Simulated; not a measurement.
This input was run:

```
crystal:
  lattice:
    - [-2.0090239465, 2.0090239465, 4.2908670921]
    - [2.0090239465, -2.0090239465, 4.2908670921]
    - [2.0090239465, 2.0090239465, -4.2908670921]
  atoms:
    - { symbol: Cd, position: [0.33421011, 0.33421011, 0.0] }
    - { symbol: Cd, position: [0.66578989, 0.66578989, 0.0] }
    - { symbol: Hg, position: [0.0, 0.0, 0.0] }
basis:
  ecutwfc: 420
  ecutrho_ratio: 4
kpoints:
  mp_grid: { grid: [10, 10, 10] }
  band_path:
    path:
      - [[0.0, 0.0, 0.0], [0.0, 0.0, 0.5], [0.25, 0.25, 0.25], [0.0, 0.5, 0.0], [0.0, 0.0, 0.0], [0.5, 0.5, -0.5], [0.30480499, 0.69519501, -0.30480499]]
      - [[-0.30480499, 0.30480499, 0.30480499], [0.0, 0.0, 0.0]]
      - [[0.0, 0.0, 0.5], [-0.10960998, 0.10960998, 0.5]]
      - [[0.5, 0.5, -0.10960998], [0.5, 0.5, -0.5]]
    npoints: 10
hamiltonian:
  xc: pbe
scf:
  occupations: { method: gaussian, width: 0.05 }
output:
  forces: true
  stress: true
  eigenvalues: true
  populations: true
  eigenstates:
    nscf_kmesh: { grid: [14, 14, 14] }
    de_dk: true
    e_range: [-2.5, 2.5]
  write_density: true
  write_potential: true
  elf: true
  volumetric_format: npy
magnetization:
  noncollinear: true
  spin_orbit: true
```

Launched with:
```bash
dft run input.yaml --threads 4 --pin off --max-ram 9216MiB --backend cpu --events-out ev --progress --plain --runs-dir out
```

What does the calculation give for the electronic structure? The path is Γ–X–P–N–Γ–M–S|S0–Γ|X–R|G–M.

A metal: 8 spinor bands cross the Fermi level along this path (the two partners of a degenerate pair count as two). Bands cross the Fermi level on Γ–X, X–P, P–N, N–Γ, Γ–M, M–S, S0–Γ and G–M, and not on X–R. At Γ the nearest levels lie 6.23 eV below and 1.24 eV above the Fermi level.

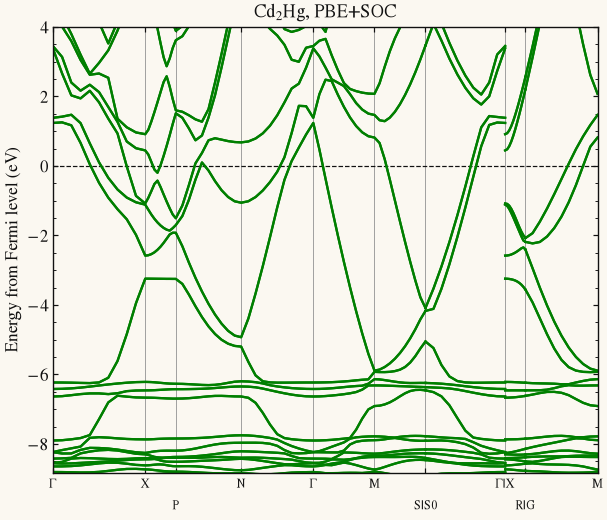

Band structure. Energies are counted from the Fermi level.

Cost: the PBE single point with spin-orbit coupling behind this (3 atoms in its input) took 3.5 min on 4 threads of Arm Neoverse N1, with a peak memory of 1.7 GiB. The host was shared, and the program was a development build.
